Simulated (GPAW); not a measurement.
# K on a Na site in NaTiS2: the K K absorption edge, part 2 of 3

What would an atomic-resolution core-loss or X-ray measurement see at and around this defect? System: K on a Na site in NaTiS2.

GPAW 26.7.0; X-ray absorption from dipole matrix elements to empty bands, plane-wave PAW PBE.

So far. Step 3 (Ground state of the crystal): The mesh shows no gap, so the system is treated as a metal and the core electron is put at the Fermi level (neutral cell).

## (5) Spectrum with XCH, K atom 13

The holes are 6.9 Å apart. In GPAW the data set carries the hole's charge, so charge=0 means a charged cell and charge=-1 a neutral one. The excited electron is kept in the cell, where it fills the lowest empty states and screens the hole. After the field has converged, empty bands are computed with the density fixed and the dipole matrix elements are summed.

The absorber has 3 S at 2.85 Å and 3 S at 2.86 Å (distorted octahedral; the defect atom itself).

Input file xas.py:

```python
import numpy as np
from ase import Atoms
from ase.parallel import parprint, paropen
from gpaw import GPAW, PW, FermiDirac, Mixer, MixerDif, setup_paths
from gpaw.test import gen
setup_paths.insert(0, '.')
gen('K', name='fch1s', xcname='PBE', corehole=(1, 0, 1), write_xml=True)
from gpaw.mpi import world
world.barrier()

atoms = Atoms('Ti4S8KNa3',
    cell=[[-3.469, 6.00848425, 0],
     [-3.469, -6.00848425, 0],
     [0, 4.00565617, 6.86]],
    scaled_positions=[[0.9992375, 0.0009366, 0.9988317],
     [0.0003749, 0.50133, 0.9996427],
     [0.5001992, 0.5004118, 0.9999746],
     [0.5003824, 0.0004923, 0.0001795],
     [0.2623512, 0.7383416, 0.2134579],
     [0.2578907, 0.2329031, 0.2068468],
     [0.7673905, 0.2347046, 0.2080775],
     [0.7678488, 0.7438251, 0.207513],
     [0.7379188, 0.2624523, 0.7866539],
     [0.7404503, 0.7661921, 0.7913673],
     [0.233236, 0.7678318, 0.7918243],
     [0.2335072, 0.2594647, 0.7910935],
     [0.4999889, 0.5009193, 0.4979364],
     [0.5000225, 0.0005477, 0.5000817],
     [0.0001624, 0.0001879, 0.5000491],
     [0.9999327, 0.5000947, 0.5001568]],
    pbc=True)
atoms.calc = calc = GPAW(legacy_gpaw=True, mode=PW(400), xc='PBE', setups={12: 'fch1s'},
    kpts={'size': (3, 3, 2), 'gamma': True}, occupations=FermiDirac(0.1),
    charge=-1, mixer=Mixer(0.1, 5, 50), maxiter=150,
    convergence={'density': 0.0001}, txt='scf.txt')
energy = atoms.get_potential_energy() + calc.get_reference_energy()
ef = calc.get_fermi_level()
out = dict(energy=energy, fermi=ef, forces=atoms.get_forces().tolist())
parprint(f'all-electron energy {energy:.4f} eV, Fermi level {ef:.4f} eV')
ev = np.array([[calc.get_eigenvalues(k, s) for k in range(len(calc.get_ibz_k_points()))] for s in range(calc.get_number_of_spins())])
out['homo'], out['lumo'], out['counts'] = ev[ev < ef].max(), ev[ev > ef].min(), sorted(set((ev < ef).sum((0, 2)).tolist()))
out['filled'] = (ev[:, 0] < ef).sum(1).tolist()

from ase.units import Ha
from gpaw.xas import dipole_matrix_elements
nb = int(calc.get_number_of_electrons() / 2) + 155
top, nb = nb, nb + 8 + nb // 12
nscf = calc.fixed_density(kpts={'size': (3, 3, 3), 'gamma': True}, nbands=nb,
    convergence={'bands': top, 'eigenstates': 1e-5}, maxiter=60, txt='nscf.txt')
cell = atoms.cell.array
ops = [cell.T @ U.T @ np.linalg.inv(cell.T) for U in nscf.wfs.kd.symmetry.op_scc]
E = np.arange(-6, 28, 0.1)
fwhm = np.interp(E, [4, 25], [0.9, 3.5])
Y, X, zero, highest = 0, 0, 1e9, 1e9
for spin in range(nscf.get_number_of_spins()):
    wfs = nscf.wfs
    A = dipole_matrix_elements(wfs.setups[12])
    eps = np.zeros((wfs.kd.nibzkpts, nb))
    d = np.zeros((3, A.shape[1], wfs.kd.nibzkpts, nb), complex)
    for kpt in wfs.kpt_u:
        if kpt.s == spin and 12 in kpt.P_ani:
            eps[kpt.k] = kpt.eps_n * Ha
            d[:, :, kpt.k] = (kpt.weight * wfs.nspins / 2) ** 0.5 * np.inner(A, kpt.P_ani[12])
    world.sum(eps)
    world.sum(d)
    T = np.einsum('amkn,bmkn->abkn', d, d.conj()).real
    T = sum(np.einsum('ai,ijkn,bj->abkn', R, T, R) for R in ops) / len(ops)
    empty = eps > ef
    zero, highest = min(zero, eps[empty].min()), min(highest, eps[:, top - 1].min())
    lines = [(eps, T, empty)] if spin == 0 else lines + [(eps, T, empty)]
for eps, T, empty in lines:
    f = np.einsum('aakn->akn', T).reshape(3, -1)
    x = eps.ravel() - zero
    w = np.interp(x, E, fwhm) / 2.35482
    g = np.exp(-0.5 * ((E[:, None] - x) / w) ** 2) / (w * (2 * np.pi) ** 0.5)
    Y = Y + (f * empty.ravel()) @ g.T
    X = X + (f * ~empty.ravel()) @ g.T
out.update(E=E.round(2).tolist(), xas=Y.tolist(), xes=X.tolist(), zero=zero, valid=highest - zero, nk=len(eps), nb=nb)
for i in range(0, len(E), 10):
    parprint(f'{E[i]:7.2f}', *(f'{v:10.3e}' for v in Y[:, i]))
import json
with paropen('out.json', 'w') as f:
    json.dump(out, f)
```

Launch:

```sh
$ OMP_NUM_THREADS=1 mpirun -n 4 gpaw python xas.py
```

Numbers of over 12 decimals in the logs are rounded to 6 here.

What it wrote:

```text
Input parameters:
  charge: -1
  convergence: {density: 0.0001}
  kpts: {gamma: True,
         size: (3, 3, 2)}
  maxiter: 150
  mixer: {backend: pulay,
          beta: 0.1,
          method: separate,
          nmaxold: 5,
          weight: 50}
  mode: {ecut: 400.0,
         name: pw}
  occupations: {fixmagmom: False,
                name: fermi-dirac,
                width: 0.1}
  setups: {12: fch1s}
  xc: PBE

Initialize ...

[... PAW data sets ...]

Reference energy: -205764.807767  # eV

Spin-paired calculation

[... convergence settings ...]
Symmetries present (total): 1
  [... symmetry matrices ...]

18 k-points: 3 x 3 x 2 Monkhorst-Pack grid + [0.000000,0.000000,1/4]
10 k-points in the irreducible part of the Brillouin zone
       k-points in crystal coordinates                weights
   0:     0.00000000    0.00000000    0.00000000          1/18
   1:     0.00000000    0.00000000    0.50000000          1/18
   2:     0.00000000    0.33333333    0.00000000          2/18
   3:     0.00000000    0.33333333    0.50000000          2/18
   4:     0.33333333   -0.33333333    0.00000000          2/18
   5:     0.33333333   -0.33333333    0.50000000          2/18
   6:     0.33333333    0.00000000    0.00000000          2/18
   7:     0.33333333    0.00000000    0.50000000          2/18
   8:     0.33333333    0.33333333    0.00000000          2/18
   9:     0.33333333    0.33333333    0.50000000          2/18

Wave functions: Plane wave expansion
  Cutoff energy: 400.000 eV
  Number of coefficients (min, max): 5176, 5204
  Pulay-stress correction: 0.000000 eV/Ang^3 (de/decut=0.000000)
  Using FFTW library
  Wavefunction extrapolation:
    Improved wavefunction reuse through dual PAW basis

Occupation numbers: Fermi-Dirac:
  width: 0.1000  # eV

Eigensolver
   Davidson(niter=2)

Densities:
  Coarse grid: 35*35*40 grid
  Fine grid: 70*70*80 grid
  Total Charge: 0.000000

Density mixing:
  Method: separate
  Backend: pulay
  Linear mixing parameter: 0.1
  old densities: 5
  Width of damping distribution: 1.1
  Damping of long wavelength oscillations: 50

[... Hamiltonian set-up ...]
Number of atoms: 16
Number of atomic orbitals: 110
Number of bands in calculation: 81
Number of valence electrons: 127
Bands to converge: occupied

... initialized

Initializing position-dependent things.

Density initialized from atomic densities
Creating initial wave functions:
  81 bands from LCAO basis set

                   Ti

               Ti
                 S
                  Ti
          S        S
            Na      Na
             S
              K        Na
               S

         S        STi

            S

Atomic positions and initial magnetic moments

Positions:
   0 Ti    -3.469604    9.999252    6.851985    ( 0.0000,  0.0000,  0.0000)
   1 Ti    -1.740414    0.994244    6.857549    ( 0.0000,  0.0000,  0.0000)
   2 Ti    -3.471120    4.004277    6.859826    ( 0.0000,  0.0000,  0.0000)
   3 Ti    -1.737534    3.004301    0.001231    ( 0.0000,  0.0000,  0.0000)
   4 S     -3.471403   -2.004942    1.464321    ( 0.0000,  0.0000,  0.0000)
   5 S     -1.702564    0.978695    1.418969    ( 0.0000,  0.0000,  0.0000)
   6 S     -3.476268    4.034122    1.427412    ( 0.0000,  0.0000,  0.0000)
[...]
13 Na    -1.736478    5.004242    3.430560    ( 0.0000,  0.0000,  0.0000)
  14 Na    -0.001215    2.002872    3.430337    ( 0.0000,  0.0000,  0.0000)
  15 Na    -5.203595    5.006725    3.431076    ( 0.0000,  0.0000,  0.0000)

Unit cell:
           periodic     x           y           z      points  spacing
  1. axis:    yes   -3.469000    6.008484    0.000000    35     0.1648
  2. axis:    yes   -3.469000   -6.008484    0.000000    35     0.1648
  3. axis:    yes    0.000000    4.005656    6.860000    40     0.1715

  Lengths:   6.938000   6.938000   7.943858
  Angles:  115.892853  64.107147 120.000000

Effective grid spacing dv^(1/3) = 0.1800

iter:   1   -96.428515
iter:   2   -95.002099   -0.78  -1.24
iter:   3   -93.922872   -1.13  -1.34
iter:   4   -93.892479   -2.03  -1.50
iter:   5   -94.067488   -1.82  -1.53
iter:   6   -93.916156   -1.64  -1.64
iter:   7   -93.883611   -2.77  -2.00
iter:   8   -93.880634c  -2.94  -2.27
iter:   9   -93.879592c  -3.92  -2.63
iter:  10   -93.878744c  -4.56  -2.69
iter:  11   -93.877981c  -3.92  -2.76
iter:  12   -93.878035c  -4.68  -3.11
iter:  13   -93.877701c  -4.70  -3.18
iter:  14   -93.877762c  -5.61  -3.39
iter:  15   -93.877762c  -5.98  -3.62
iter:  16   -93.877753c  -6.15  -3.68
iter:  17   -93.877723c  -6.63  -3.97
iter:  18   -93.877733c  -7.39  -4.22c
iter:  19   -93.877732c  -7.90c -4.36c

Converged after 19 iterations.

Dipole moment: (0.112765, 0.544583, 0.325558) |e|*Ang

Energy contributions relative to reference atoms: (reference = -205764.807767)

Kinetic:       +109.743831
Potential:     -106.656890
External:        +0.000000
XC:             -96.164942
Entropy (-ST):   -0.367814
Local:           -0.615823
SIC:             +0.000000
--------------------------
Free energy:    -94.061639
Extrapolated:   -93.877732

Showing only first 2 kpts
 Kpt  Band  Eigenvalues  Occupancy
  0    61      6.26271    1.99989
  0    62      6.26620    1.99989
  0    63      6.38163    1.99965
  0    64      7.04476    1.76432

  1    61      6.60891    1.99659
  1    62      6.64606    1.99506
  1    63      6.64930    1.99489
[...]
Fermi level: 7.24606

No gap
No difference between direct/indirect transitions

Forces in eV/Ang:
  0 Ti   -0.00176    0.00277   -0.00799
  1 Ti    0.01626    0.01917    0.00799
  2 Ti   -0.00383   -0.01758   -0.01388
  3 Ti   -0.00181    0.00285   -0.01022
  4 S     0.00123    0.00457    0.01984
  5 S    -0.33611    0.19569    0.66053
  6 S     0.01472   -0.38907    0.62319
[...]
13 Na   -0.01162   -0.01411   -0.00033
 14 Na   -0.00302   -0.00203   -0.00342
 15 Na    0.00361   -0.00984   -0.00019
Scalar-relativistic atomic PBE calculation for K (Potassium, Z=19)
Core hole in 1s state (1s occupation: 1.0)
600 radial gridpoints.
|------------------------------------------------|
|------------------------------------------------|
[... the atom generator's iteration count ...]

Energy contributions:
-------------------------
Kinetic:     +470.836297
XC:           -27.810464
Potential:   -911.651723
-------------------------
Total:       -468.625889

state      eigenvalue         ekin         rmax
-----------------------------------------------
1s^1.0 :  -137.429257   178.943551        0.052
2s^2.0 :   -15.002284    31.245344        0.307
2p^6.0 :   -12.568172    30.913945        0.248
3s^2.0 :    -1.931532     6.069801        1.011
3p^6.0 :    -1.289847     5.160334        1.048
4s^1.0 :    -0.325459     0.816784        3.191
-----------------------------------------------
(units: Bohr and Hartree)

Generating PAW setup
Kinetic energy of the core from tauc = 428.562095
Cutoffs:
rc(s)=2.120
rc(p)=2.090
rc(d)=1.770
rc(vbar)=2.070
rc(comp)=2.090
rc(nct)=2.120

Kinetic energy of the core states: 426.917908
Charge: 1.0
Core electrons: 9.0
Valence electrons: 9.0
Pseudo-core charge: 0.000154
Shape function alpha=2.289
Pseudo-electron charge 6.218459
state    eigenvalue         norm
--------------------------------
3s(2) :    -1.931532     0.850446
4s(1) :    -0.325459     0.980013
3p(6) :    -1.289847     0.589567
*p    :    -0.289847
*d    :     0.000000
--------------------------------

Diagonalizing with gridspacing h=0.050

state   all-electron     PAW
-------------------------------
3s:      -1.931532    -1.932218
3p:      -1.289847    -1.291422
*d:                   -0.307940
*f:                   -0.034939
-------------------------------
all-electron energy -205858.6855 eV, Fermi level 7.2461 eV
[...]
25.00  8.374e-07  8.382e-07  6.502e-07
  26.00  7.826e-07  7.836e-07  7.065e-07
  27.00  7.171e-07  7.181e-07  7.613e-07
```

Run time: 3.2 min. Hardware: 4 MPI ranks of Arm Neoverse V2, shared host; peak memory 0.48 GiB; 13 min of CPU time.

The K K spectrum, K atom 13, excited-electron core hole (neutral cell) (energy from the lowest empty level; intensity scaled to a mean of 1 over the first 20 eV):

```tsv
E (eV)	isotropic	ε ∥ x	ε ∥ z
-2.0	0.00	0.00	0.00
-0.5	0.02	0.02	0.02
1.0	0.19	0.21	0.15
2.5	0.67	0.75	0.51
4.0	1.17	1.61	0.31
5.5	0.90	0.90	0.89
7.0	1.16	0.99	1.51
8.5	1.07	1.00	1.22
10.0	1.08	1.00	1.25
11.5	1.17	1.03	1.45
13.0	1.01	1.08	0.87
14.5	0.75	0.76	0.73
16.0	1.06	1.15	0.87
17.5	1.51	1.69	1.15
19.0	1.60	1.62	1.56
20.5	1.57	1.38	1.96
22.0	1.16	1.10	1.30
23.5	0.90	0.99	0.74
25.0	0.86	0.93	0.72
```

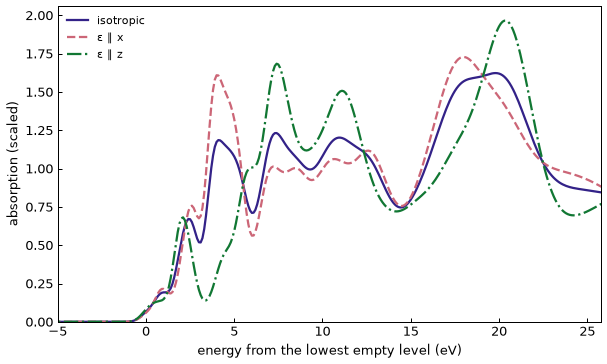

The K K edge, K atom 13, excited-electron core hole (neutral cell): main maxima at 7.4, 11.0 and 19.8 eV.

Main maxima below 25 eV (height): 2.4 eV (0.67), 4.1 eV (1.19), 7.4 eV (1.23), 11.0 eV (1.20) and 19.8 eV (1.62). A K edge sees empty p states on the absorber.

The total-energy difference is 3621.93 eV. One term is added: -19.86 eV, since the hole is spin-paired here and a spin-polarised one costs that much less in the free atom (computed apart). The photon energy is then 3602.07 eV. The tabulated edge of the element is 3608.4 eV. The functional leaves an error of a few eV in such absolute values.

## (6) Reference energy of the cell

The absorbing element, whose data set is made anew, changes for the next run, so it gets a reference energy of its own.

Input file scf.py:

```python
import numpy as np
from ase import Atoms
from ase.parallel import parprint, paropen
from gpaw import GPAW, PW, FermiDirac, Mixer, MixerDif, setup_paths
from gpaw.test import gen
setup_paths.insert(0, '.')
gen('S', name='nch1s', xcname='PBE', corehole=(1, 0, 0), write_xml=True)
from gpaw.mpi import world
world.barrier()

atoms = Atoms('Ti4S8KNa3',
    cell=[[-3.469, 6.00848425, 0],
     [-3.469, -6.00848425, 0],
     [0, 4.00565617, 6.86]],
    scaled_positions=[[0.9992375, 0.0009366, 0.9988317],
     [0.0003749, 0.50133, 0.9996427],
     [0.5001992, 0.5004118, 0.9999746],
     [0.5003824, 0.0004923, 0.0001795],
     [0.2623512, 0.7383416, 0.2134579],
     [0.2578907, 0.2329031, 0.2068468],
     [0.7673905, 0.2347046, 0.2080775],
     [0.7678488, 0.7438251, 0.207513],
     [0.7379188, 0.2624523, 0.7866539],
     [0.7404503, 0.7661921, 0.7913673],
     [0.233236, 0.7678318, 0.7918243],
     [0.2335072, 0.2594647, 0.7910935],
     [0.4999889, 0.5009193, 0.4979364],
     [0.5000225, 0.0005477, 0.5000817],
     [0.0001624, 0.0001879, 0.5000491],
     [0.9999327, 0.5000947, 0.5001568]],
    pbc=True)
atoms.calc = calc = GPAW(legacy_gpaw=True, mode=PW(400), xc='PBE', setups={6: 'nch1s'},
    kpts={'size': (3, 3, 2), 'gamma': True}, occupations=FermiDirac(0.1),
    charge=0, mixer=Mixer(0.1, 5, 50), maxiter=150,
    convergence={'density': 0.0001}, txt='scf.txt')
energy = atoms.get_potential_energy() + calc.get_reference_energy()
ef = calc.get_fermi_level()
out = dict(energy=energy, fermi=ef, forces=atoms.get_forces().tolist())
parprint(f'all-electron energy {energy:.4f} eV, Fermi level {ef:.4f} eV')
ev = np.array([[calc.get_eigenvalues(k, s) for k in range(len(calc.get_ibz_k_points()))] for s in range(calc.get_number_of_spins())])
out['homo'], out['lumo'], out['counts'] = ev[ev < ef].max(), ev[ev > ef].min(), sorted(set((ev < ef).sum((0, 2)).tolist()))
out['filled'] = (ev[:, 0] < ef).sum(1).tolist()
import json
with paropen('out.json', 'w') as f:
    json.dump(out, f)
```

Launch:

```sh
$ OMP_NUM_THREADS=1 mpirun -n 4 gpaw python scf.py
```

What it wrote:

```text
Input parameters:
  convergence: {density: 0.0001}
  kpts: {gamma: True,
         size: (3, 3, 2)}
  maxiter: 150
  mixer: {backend: pulay,
          beta: 0.1,
          method: separate,
          nmaxold: 5,
          weight: 50}
  mode: {ecut: 400.0,
         name: pw}
  occupations: {fixmagmom: False,
                name: fermi-dirac,
                width: 0.1}
  setups: {6: nch1s}
  xc: PBE

Initialize ...

[...]
3s(2) :    -0.634076     1.192540
*s    :     0.365924
3p(4) :    -0.257545     0.999977
*p    :     0.742455
*d    :     0.000000
--------------------------------

Diagonalizing with gridspacing h=0.050

state   all-electron     PAW
-------------------------------
3s:      -0.634076    -0.634693
3p:      -0.257545    -0.257957
*d:                    0.042231
*f:                    0.074234
-------------------------------
all-electron energy -209480.6167 eV, Fermi level 6.9184 eV
[key lines of the parts left out:]
Converged after 18 iterations.
Dipole moment: (0.112702, 0.552427, 0.330042) |e|*Ang
Free energy:    -85.689993
Fermi level: 6.91838
```

Wall time 42 s (4 MPI ranks); peak memory 0.28 GiB.

Reference energy: -209480.617 eV with the cores included.

## (7) Spectrum with XCH, S atom 7

The holes are 6.9 Å apart. The excited electron is kept in the cell, where it fills the lowest empty states and screens the hole. After the field has converged, empty bands are computed with the density fixed and the dipole matrix elements are summed.

The absorber has 1 Ti at 2.43 Å, 2 Ti at 2.47 Å, 2 Na at 2.82 Å and 1 K at 2.85 Å (distorted octahedral; 2.9 Å from the defect atom).

Edit xas.py of step 5 so:

```diff
@@ -6,3 +6,3 @@
 setup_paths.insert(0, '.')
-gen('K', name='fch1s', xcname='PBE', corehole=(1, 0, 1), write_xml=True)
+gen('S', name='fch1s', xcname='PBE', corehole=(1, 0, 1), write_xml=True)
 from gpaw.mpi import world
@@ -31,3 +31,3 @@
     pbc=True)
-atoms.calc = calc = GPAW(legacy_gpaw=True, mode=PW(400), xc='PBE', setups={12: 'fch1s'},
+atoms.calc = calc = GPAW(legacy_gpaw=True, mode=PW(400), xc='PBE', setups={6: 'fch1s'},
     kpts={'size': (3, 3, 2), 'gamma': True}, occupations=FermiDirac(0.1),
@@ -56,3 +56,3 @@
     wfs = nscf.wfs
-    A = dipole_matrix_elements(wfs.setups[12])
+    A = dipole_matrix_elements(wfs.setups[6])
     eps = np.zeros((wfs.kd.nibzkpts, nb))
@@ -60,5 +60,5 @@
     for kpt in wfs.kpt_u:
-        if kpt.s == spin and 12 in kpt.P_ani:
+        if kpt.s == spin and 6 in kpt.P_ani:
             eps[kpt.k] = kpt.eps_n * Ha
-            d[:, :, kpt.k] = (kpt.weight * wfs.nspins / 2) ** 0.5 * np.inner(A, kpt.P_ani[12])
+            d[:, :, kpt.k] = (kpt.weight * wfs.nspins / 2) ** 0.5 * np.inner(A, kpt.P_ani[6])
     world.sum(eps)
```

Launch:

```sh
$ OMP_NUM_THREADS=1 mpirun -n 4 gpaw python xas.py
```

What it wrote:

```text
Input parameters:
  charge: -1
  convergence: {density: 0.0001}
  kpts: {gamma: True,
         size: (3, 3, 2)}
  maxiter: 150
  mixer: {backend: pulay,
          beta: 0.1,
          method: separate,
          nmaxold: 5,
          weight: 50}
  mode: {ecut: 400.0,
         name: pw}
  occupations: {fixmagmom: False,
                name: fermi-dirac,
                width: 0.1}
  setups: {6: fch1s}
  xc: PBE

[...]
*p    :     0.281008
*d    :     0.000000
--------------------------------

Diagonalizing with gridspacing h=0.050

state   all-electron     PAW
-------------------------------
3s:      -1.143740    -1.144551
3p:      -0.718992    -0.719674
*d:                   -0.150764
*f:                   -0.016520
-------------------------------
all-electron energy -206997.7224 eV, Fermi level 7.1130 eV
[...]
26.00  2.018e-06  2.155e-06  1.958e-06
  27.00  2.055e-06  2.311e-06  1.920e-06
[key lines of the parts left out:]
Converged after 23 iterations.
Dipole moment: (0.114456, 0.925444, -0.070193) |e|*Ang
Free energy:    -96.958526
Fermi level: 7.11300
```

Wall time 3.2 min (4 MPI ranks); peak memory 0.49 GiB; 13 min of CPU time.

The S K spectrum, S atom 7, excited-electron core hole (neutral cell) (energy from the lowest empty level; intensity scaled to a mean of 1 over the first 20 eV):

```tsv
E (eV)	isotropic	ε ∥ x	ε ∥ y	ε ∥ z
-2.0	0.00	0.00	0.00	0.00
-0.5	0.08	0.08	0.10	0.07
1.0	0.74	0.88	0.84	0.50
2.5	1.07	0.92	1.17	1.14
4.0	0.86	0.65	0.32	1.59
5.5	0.81	0.89	0.85	0.70
7.0	1.40	1.34	1.42	1.43
8.5	1.49	1.44	1.63	1.39
10.0	1.43	1.67	1.55	1.08
11.5	1.03	0.92	0.95	1.22
13.0	0.87	0.69	0.72	1.19
14.5	0.89	0.95	0.85	0.87
16.0	0.88	0.98	0.95	0.71
17.5	0.84	0.89	0.85	0.78
19.0	0.97	1.03	0.96	0.93
20.5	1.02	1.03	1.03	1.01
22.0	0.89	0.82	0.91	0.93
23.5	0.74	0.67	0.73	0.81
25.0	0.79	0.75	0.78	0.82
```

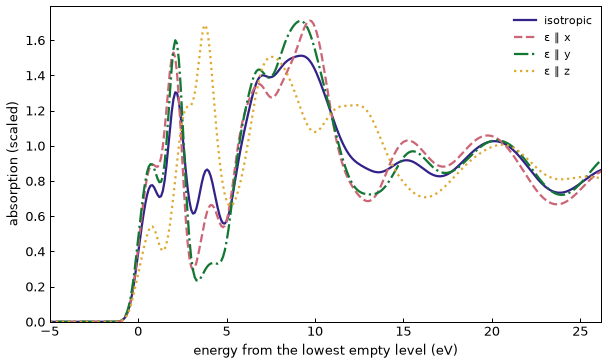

The S K edge, S atom 7, excited-electron core hole (neutral cell): main maxima at 2.1, 9.2 and 20.1 eV.

Main maxima below 24 eV (height): 0.8 eV (0.78), 2.1 eV (1.30), 3.9 eV (0.87), 9.2 eV (1.51), 15.2 eV (0.92) and 20.1 eV (1.03). A K edge sees empty p states; the first features are S p mixed into the empty d states of the Ti neighbours, and the broad ones above probably into the cations' higher empty bands.

The total-energy difference is 2482.89 eV. One term is added: -16.94 eV, since the hole is spin-paired here and a spin-polarised one costs that much less in the free atom (computed apart). The photon energy is then 2465.95 eV. The functional leaves an error of a few eV in such absolute values.

(Part 2 of 3 ends here.)

[Banner, clock and machine lines of the logs are left out without a mark of their own.]

[Logs are printed without paths, hosts, clocks, repeated set-up lines and the standing remarks that a program may print on its own settings, such as how far it seeks lower states.]

[Hosts, paths, dates, database ids (printed as entryN), source tags and the programs' standing remarks are cut or masked in the printed files.]

[Lists of maxima count a maximum above −3 eV only where it reaches 4 % of the highest in the window and stands out from its surroundings by 2 % of it (1.5 % where it reaches 55 %); shoulders and weaker maxima are passed over, and of the rest the first, up to two pre-edge ones and the few strongest are named.]
